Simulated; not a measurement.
# Al2P (doublet): PBE, r2SCAN, PBE0, B3LYP, r2SCANh, BHLYP over vertical spin and charge gaps and displaced geometries, cc-pVDZ

Aim: run Al2P (doublet) with these functionals over vertical spin and charge gaps and displaced geometries, and hold them against the top wave-function level at the same points.

The runs use an electronic-structure code, Gaussian basis; cc-pVDZ, all electrons in the functionals.

To be run: PBE, r2SCAN, PBE0, B3LYP, r2SCANh, BHLYP, at charge 0, doublet; charge 0, quartet; charge 1, singlet; charge 1, triplet; displaced geometry v1; displaced geometry v2 (not every functional at every point).

27 further runs of the same task are left out: 6 for a known fault of the program, 7 that didn't finish, 14 set aside as unsound or not needed. Runs told in other sessions of the task aren't counted.

### 1 The system

The geometry is a PBE0/def2-TZVP stationary point (not a proven minimum).

3 atoms, charge 0, spin multiplicity 2.

Atoms are counted from 1 here; the program's logs count them from 0.

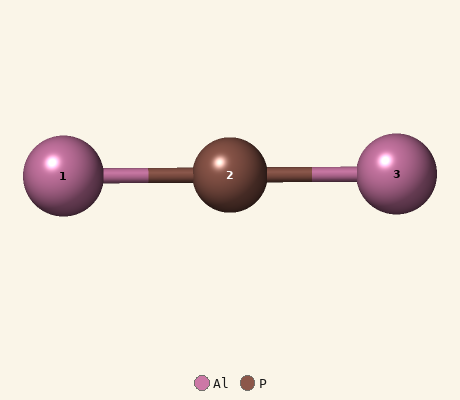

The geometry (aluminium pink, phosphorus brown); atoms are numbered from 1 in the order of the file.

No dispersion term is added. B3LYP takes the VWN-RPA correlation.

The geometry shown and the zero of energy belong to the point charge 0, doublet. The yardstick, UCCSD(T), and other wave-function levels (R restricted, U unrestricted, valence and pair active spaces) come from earlier runs.

### 2 PBE, charge 0, doublet

Input file in.yaml:

```yaml
crystal:
  periodic: [false, false, false]
  atoms:
    - {symbol: Al, position_ang: [0.000000, 0.000000, 2.199700]}
    - {symbol: P, position_ang: [0.000000, 0.000000, 0.000000]}
    - {symbol: Al, position_ang: [0.000000, 0.000000, -2.199700]}
basis:
  gaussian: {orbitals: cc-pVDZ}
magnetization: {spin_polarized: true, initial_magnetization: 1}
hamiltonian: {xc: {name: PBE}}
output: {orbitals: {seedname: orbitals}}
```

On the command line:

```
> dft run in.yaml --threads 1 --pin off --events-out ev --progress --plain --max-ram 2393MiB
```

The log of the run, shortened:

```text
Functional definition: PBE
  name "PBE"
  cite "Perdew, Burke & Ernzerhof, Phys. Rev. Lett. 77, 3865 (1996) doi:10.1103/PhysRevLett.77.3865"
  parent pbe
[...]
556 factors; integrals over basis functions are off by at most 7.0e-4 eV
[...]
mean field -22469.69162543 eV, -825.7459367306 hartree, gradient 1.1e-5 eV, S^2 0.756507; 4 other end points of the search recorded, 0 dependent functions left out
reference -22469.69165663 eV, -825.7459378772 hartree; 21, 20 occupied and 33, 34 virtual orbitals, 556 factors
Total energy: -22469.69165663 eV, -825.7459378772 hartree
```

It took 3.9 s on 1 thread of Arm Neoverse V1, shared host.

From the report: ⟨S²⟩ of the determinant 0.757 (pure doublet: 0.75).

### 3 PBE, charge 0, quartet

in.yaml, as its differences from that of step 2:

```diff
@@ -8,3 +8,3 @@
   gaussian: {orbitals: cc-pVDZ}
-magnetization: {spin_polarized: true, initial_magnetization: 1}
+magnetization: {spin_polarized: true, initial_magnetization: 3}
 hamiltonian: {xc: {name: PBE}}
```

The command is unchanged.

The log of the run, shortened:

```text
Functional definition: PBE
  name "PBE"
  cite "Perdew, Burke & Ernzerhof, Phys. Rev. Lett. 77, 3865 (1996) doi:10.1103/PhysRevLett.77.3865"
  parent pbe
[...]
556 factors; integrals over basis functions are off by at most 7.0e-4 eV
[...]
mean field -22467.48094582 eV, -825.6646957532 hartree, gradient 2.1e-5 eV, S^2 3.754685; 12 other end points of the search recorded, 0 dependent functions left out
reference -22467.48097776 eV, -825.6646969273 hartree; 22, 19 occupied and 32, 35 virtual orbitals, 556 factors
Total energy: -22467.48097776 eV, -825.6646969273 hartree
```

Wall time 11 s (1 thread of Arm Neoverse V1, shared host).

From the report: ⟨S²⟩ of the determinant 3.755 (pure quartet: 3.75).

From charge 0, doublet: +2.211 eV.

### 4 PBE, charge 1, singlet

in.yaml, as its differences from that of step 3:

```diff
@@ -8,3 +8,4 @@
   gaussian: {orbitals: cc-pVDZ}
-magnetization: {spin_polarized: true, initial_magnetization: 3}
+total_charge: 1
+magnetization: {spin_polarized: true, initial_magnetization: 0}
 hamiltonian: {xc: {name: PBE}}
```

The command is unchanged.

The log of the run, shortened:

```text
Functional definition: PBE
  name "PBE"
  cite "Perdew, Burke & Ernzerhof, Phys. Rev. Lett. 77, 3865 (1996) doi:10.1103/PhysRevLett.77.3865"
  parent pbe
[...]
556 factors; integrals over basis functions are off by at most 7.0e-4 eV
[...]
mean field -22462.01450378 eV, -825.4638077135 hartree, gradient 4.6e-6 eV, S^2 0.415768; 18 other end points of the search recorded, 0 dependent functions left out
reference -22462.01454009 eV, -825.4638090482 hartree; 20, 20 occupied and 34, 34 virtual orbitals, 556 factors
Total energy: -22462.01454009 eV, -825.4638090482 hartree
```

It took 19 s on 1 thread of Arm Neoverse V1, shared host.

From the report: ⟨S²⟩ of the determinant 0.416 (pure singlet: 0.00).

From charge 0, doublet: +7.677 eV.

### 5 PBE, charge 1, triplet

in.yaml, as its differences from that of step 4:

```diff
@@ -9,3 +9,3 @@
 total_charge: 1
-magnetization: {spin_polarized: true, initial_magnetization: 0}
+magnetization: {spin_polarized: true, initial_magnetization: 2}
 hamiltonian: {xc: {name: PBE}}
```

Same command.

The log of the run, shortened:

```text
Functional definition: PBE
  name "PBE"
  cite "Perdew, Burke & Ernzerhof, Phys. Rev. Lett. 77, 3865 (1996) doi:10.1103/PhysRevLett.77.3865"
  parent pbe
[...]
556 factors; integrals over basis functions are off by at most 7.0e-4 eV
[...]
mean field -22461.85149271 eV, -825.4578171671 hartree, gradient 2.1e-6 eV, S^2 2.005659; 10 other end points of the search recorded, 0 dependent functions left out
reference -22461.85152912 eV, -825.4578185055 hartree; 21, 19 occupied and 33, 35 virtual orbitals, 556 factors
Total energy: -22461.85152912 eV, -825.4578185055 hartree
```

Wall time 8.5 s (1 thread of Arm Neoverse V1, shared host).

From the report: ⟨S²⟩ of the determinant 2.006 (pure triplet: 2.00).

From charge 0, doublet: +7.840 eV.

### 6 PBE, displaced geometry v1

Input file in.yaml:

```yaml
crystal:
  periodic: [false, false, false]
  atoms:
    - {symbol: Al, position_ang: [-0.015433, -0.009008, 2.221340]}
    - {symbol: P, position_ang: [-0.016266, -0.025151, 0.010487]}
    - {symbol: Al, position_ang: [0.031698, 0.034159, -2.231827]}
basis:
  gaussian: {orbitals: cc-pVDZ}
magnetization: {spin_polarized: true, initial_magnetization: 1}
hamiltonian: {xc: {name: PBE}}
output: {orbitals: {seedname: orbitals}}
```

The command is unchanged.

The log of the run, shortened:

```text
Functional definition: PBE
  name "PBE"
  cite "Perdew, Burke & Ernzerhof, Phys. Rev. Lett. 77, 3865 (1996) doi:10.1103/PhysRevLett.77.3865"
  parent pbe
[...]
556 factors; integrals over basis functions are off by at most 7.0e-4 eV
[...]
mean field -22469.70337765 eV, -825.7463686165 hartree, gradient 6.8e-6 eV, S^2 0.756695; 6 other end points of the search recorded, 0 dependent functions left out
reference -22469.70340891 eV, -825.7463697654 hartree; 21, 20 occupied and 33, 34 virtual orbitals, 556 factors
Total energy: -22469.70340891 eV, -825.7463697654 hartree
```

Wall time 7 s (1 thread of Arm Neoverse V1, shared host).

From the report: ⟨S²⟩ of the determinant 0.757 (pure doublet: 0.75).

From charge 0, doublet: -0.012 eV.

### 7 PBE, displaced geometry v2

Input file in.yaml:

```yaml
crystal:
  periodic: [false, false, false]
  atoms:
    - {symbol: Al, position_ang: [0.084376, 0.005225, 2.194698]}
    - {symbol: P, position_ang: [-0.080498, 0.013599, 0.006591]}
    - {symbol: Al, position_ang: [-0.003878, -0.018825, -2.201289]}
basis:
  gaussian: {orbitals: cc-pVDZ}
magnetization: {spin_polarized: true, initial_magnetization: 1}
hamiltonian: {xc: {name: PBE}}
output: {orbitals: {seedname: orbitals}}
```

The command is unchanged.

The log of the run, shortened:

```text
Functional definition: PBE
  name "PBE"
  cite "Perdew, Burke & Ernzerhof, Phys. Rev. Lett. 77, 3865 (1996) doi:10.1103/PhysRevLett.77.3865"
  parent pbe
[...]
556 factors; integrals over basis functions are off by at most 7.0e-4 eV
[...]
mean field -22469.69468300 eV, -825.7460490940 hartree, gradient 2.4e-5 eV, S^2 0.756584; 6 other end points of the search recorded, 0 dependent functions left out
reference -22469.69471416 eV, -825.7460502392 hartree; 21, 20 occupied and 33, 34 virtual orbitals, 556 factors
Total energy: -22469.69471416 eV, -825.7460502392 hartree
```

Wall time 6 s (1 thread of Arm Neoverse V1, shared host).

From the report: ⟨S²⟩ of the determinant 0.757 (pure doublet: 0.75).

From charge 0, doublet: -0.003 eV.

### 8 r2SCAN, charge 0, doublet

Input file in.yaml:

```yaml
crystal:
  periodic: [false, false, false]
  atoms:
    - {symbol: Al, position_ang: [0.000000, 0.000000, 2.199700]}
    - {symbol: P, position_ang: [0.000000, 0.000000, 0.000000]}
    - {symbol: Al, position_ang: [0.000000, 0.000000, -2.199700]}
basis:
  gaussian: {orbitals: cc-pVDZ}
magnetization: {spin_polarized: true, initial_magnetization: 1}
hamiltonian: {xc: {name: r2SCAN}}
output: {forces: true}
```

Same command.

The log of the run:

```text
Functional definition: r2SCAN
  name "r2SCAN"
  cite "Furness, Kaplan, Ning, Perdew & Sun, J. Phys. Chem. Lett. 11, 8208 (2020) doi:10.1021/acs.jpclett.0c02405"
  cite "Furness, Kaplan, Ning, Perdew & Sun, J. Phys. Chem. Lett. 11, 9248 (2020) doi:10.1021/acs.jpclett.0c03077"
  parent r2scan
  parameter k0 = 0.174
  parameter k1 = 0.065
  parameter a1 = 4.9479
  exchange = r2scan_x(k0 = k0, k1 = k1, a1 = a1)
  correlation = r2scan_c
556 factors; integrals over basis functions are off by at most 7.0e-4 eV
mean field evaluation 1: about -22474.9283 eV, gradient 2.1e1 eV
mean field evaluation 2: about -22449.5771 eV, gradient 4.9e1 eV
mean field evaluation 4: about -22478.9043 eV, gradient 1.1e0 eV
mean field evaluation 8: about -22478.9204 eV, gradient 9.3e-2 eV
mean field evaluation 16: about -22478.9205 eV, gradient 6.8e-5 eV
mean field evaluation 32: about -22478.6365 eV, gradient 4.3e0 eV
mean field -22478.92049317 eV, -826.0850913643 hartree, gradient 9.5e-6 eV, S^2 0.764129; 4 other end points of the search recorded, 0 dependent functions left out
the calculation of the forces begins
reference -22478.92050767 eV, -826.0850918973 hartree; 21, 20 occupied and 33, 34 virtual orbitals, 556 factors
Total energy: -22478.92050767 eV, -826.0850918973 hartree
Atom 0 at     0.000000     0.000000     2.199700 Å, force     0.000000    -0.000000     0.259135 eV/Å
Atom 1 at     0.000000     0.000000     0.000000 Å, force    -0.000000     0.000000    -0.000000 eV/Å
Atom 2 at     0.000000     0.000000    -2.199700 Å, force     0.000000    -0.000000    -0.259135 eV/Å
Dipole moment:    -0.000000    -0.000000     0.000000 e Å
```

It took 14 s on 1 thread of Arm Neoverse V1, shared host.

From the report: ⟨S²⟩ of the determinant 0.764 (pure doublet: 0.75).

### 9 r2SCAN, charge 0, quartet

in.yaml, as its differences from that of step 8:

```diff
@@ -8,4 +8,3 @@
   gaussian: {orbitals: cc-pVDZ}
-magnetization: {spin_polarized: true, initial_magnetization: 1}
+magnetization: {spin_polarized: true, initial_magnetization: 3}
 hamiltonian: {xc: {name: r2SCAN}}
-output: {forces: true}
```

Launched as before.

The log of the run, shortened:

```text
Functional definition: r2SCAN
  name "r2SCAN"
  cite "Furness, Kaplan, Ning, Perdew & Sun, J. Phys. Chem. Lett. 11, 8208 (2020) doi:10.1021/acs.jpclett.0c02405"
  cite "Furness, Kaplan, Ning, Perdew & Sun, J. Phys. Chem. Lett. 11, 9248 (2020) doi:10.1021/acs.jpclett.0c03077"
  parent r2scan
[...]
556 factors; integrals over basis functions are off by at most 7.0e-4 eV
[...]
mean field -22476.78136252 eV, -826.0064797631 hartree, gradient 3.3e-6 eV, S^2 3.761455; 15 other end points of the search recorded, 0 dependent functions left out
reference -22476.78137692 eV, -826.0064802923 hartree; 22, 19 occupied and 32, 35 virtual orbitals, 556 factors
Total energy: -22476.78137692 eV, -826.0064802923 hartree
```

Wall time 36 s (1 thread of Arm Neoverse V1, shared host).

From the report: ⟨S²⟩ of the determinant 3.761 (pure quartet: 3.75).

From charge 0, doublet: +2.139 eV.

### 10 r2SCAN, charge 1, singlet

in.yaml, as its differences from that of step 9:

```diff
@@ -8,3 +8,4 @@
   gaussian: {orbitals: cc-pVDZ}
-magnetization: {spin_polarized: true, initial_magnetization: 3}
+total_charge: 1
+magnetization: {spin_polarized: true, initial_magnetization: 0}
 hamiltonian: {xc: {name: r2SCAN}}
```

Same command.

The log of the run, shortened:

```text
Functional definition: r2SCAN
  name "r2SCAN"
  cite "Furness, Kaplan, Ning, Perdew & Sun, J. Phys. Chem. Lett. 11, 8208 (2020) doi:10.1021/acs.jpclett.0c02405"
  cite "Furness, Kaplan, Ning, Perdew & Sun, J. Phys. Chem. Lett. 11, 9248 (2020) doi:10.1021/acs.jpclett.0c03077"
  parent r2scan
[...]
556 factors; integrals over basis functions are off by at most 7.0e-4 eV
[...]
mean field -22471.16127276 eV, -825.7999452736 hartree, gradient 2.0e-6 eV, S^2 0.606365; 20 other end points of the search recorded, 0 dependent functions left out
reference -22471.16128935 eV, -825.7999458835 hartree; 20, 20 occupied and 34, 34 virtual orbitals, 556 factors
Total energy: -22471.16128935 eV, -825.7999458835 hartree
```

Wall time 86 s (1 thread of Arm Neoverse V1, shared host).

From the report: ⟨S²⟩ of the determinant 0.606 (pure singlet: 0.00). The determinant of r2SCAN (⟨S²⟩ 0.61) is far from a pure spin state, so its energy mixes those of several spin states; that is harmless only where they are near-degenerate.

From charge 0, doublet: +7.759 eV.

### 11 r2SCAN, charge 1, triplet

in.yaml, as its differences from that of step 10:

```diff
@@ -9,3 +9,4 @@
 total_charge: 1
-magnetization: {spin_polarized: true, initial_magnetization: 0}
+magnetization: {spin_polarized: true, initial_magnetization: 2}
 hamiltonian: {xc: {name: r2SCAN}}
+output: {forces: true}
```

Launched as before.

The log of the run:

```text
Functional definition: r2SCAN
  name "r2SCAN"
  cite "Furness, Kaplan, Ning, Perdew & Sun, J. Phys. Chem. Lett. 11, 8208 (2020) doi:10.1021/acs.jpclett.0c02405"
  cite "Furness, Kaplan, Ning, Perdew & Sun, J. Phys. Chem. Lett. 11, 9248 (2020) doi:10.1021/acs.jpclett.0c03077"
  parent r2scan
  parameter k0 = 0.174
  parameter k1 = 0.065
  parameter a1 = 4.9479
  exchange = r2scan_x(k0 = k0, k1 = k1, a1 = a1)
  correlation = r2scan_c
556 factors; integrals over basis functions are off by at most 7.0e-4 eV
mean field evaluation 1: about -22459.2490 eV, gradient 3.6e1 eV
mean field evaluation 2: about -22404.7278 eV, gradient 6.6e1 eV
mean field evaluation 4: about -22469.4620 eV, gradient 1.2e1 eV
mean field evaluation 8: about -22471.0583 eV, gradient 1.3e-1 eV
mean field evaluation 16: about -22471.0585 eV, gradient 1.5e-4 eV
mean field evaluation 32: about -22459.2490 eV, gradient 3.6e1 eV
mean field evaluation 64: about -22470.6355 eV, gradient 8.3e-1 eV
mean field evaluation 96: about -22470.9363 eV, gradient 2.2e0 eV
mean field -22471.05853328 eV, -825.7961696674 hartree, gradient 5.0e-6 eV, S^2 2.014748; 11 other end points of the search recorded, 0 dependent functions left out
the calculation of the forces begins
reference -22471.05854856 eV, -825.7961702290 hartree; 21, 19 occupied and 33, 35 virtual orbitals, 556 factors
Total energy: -22471.05854856 eV, -825.7961702290 hartree
Atom 0 at     0.000000     0.000000     2.199700 Å, force    -0.000000    -0.000000     2.115663 eV/Å
Atom 1 at     0.000000     0.000000     0.000000 Å, force     0.000000     0.000000     0.000000 eV/Å
Atom 2 at     0.000000     0.000000    -2.199700 Å, force     0.000000    -0.000000    -2.115663 eV/Å
Dipole moment:    -0.000000     0.000000     0.000000 e Å
```

Run time: 32 s. Hardware: 1 thread of Arm Neoverse V1, shared host.

From the report: ⟨S²⟩ of the determinant 2.015 (pure triplet: 2.00).

From charge 0, doublet: +7.862 eV.

(Part 1 of 3 ends here.)
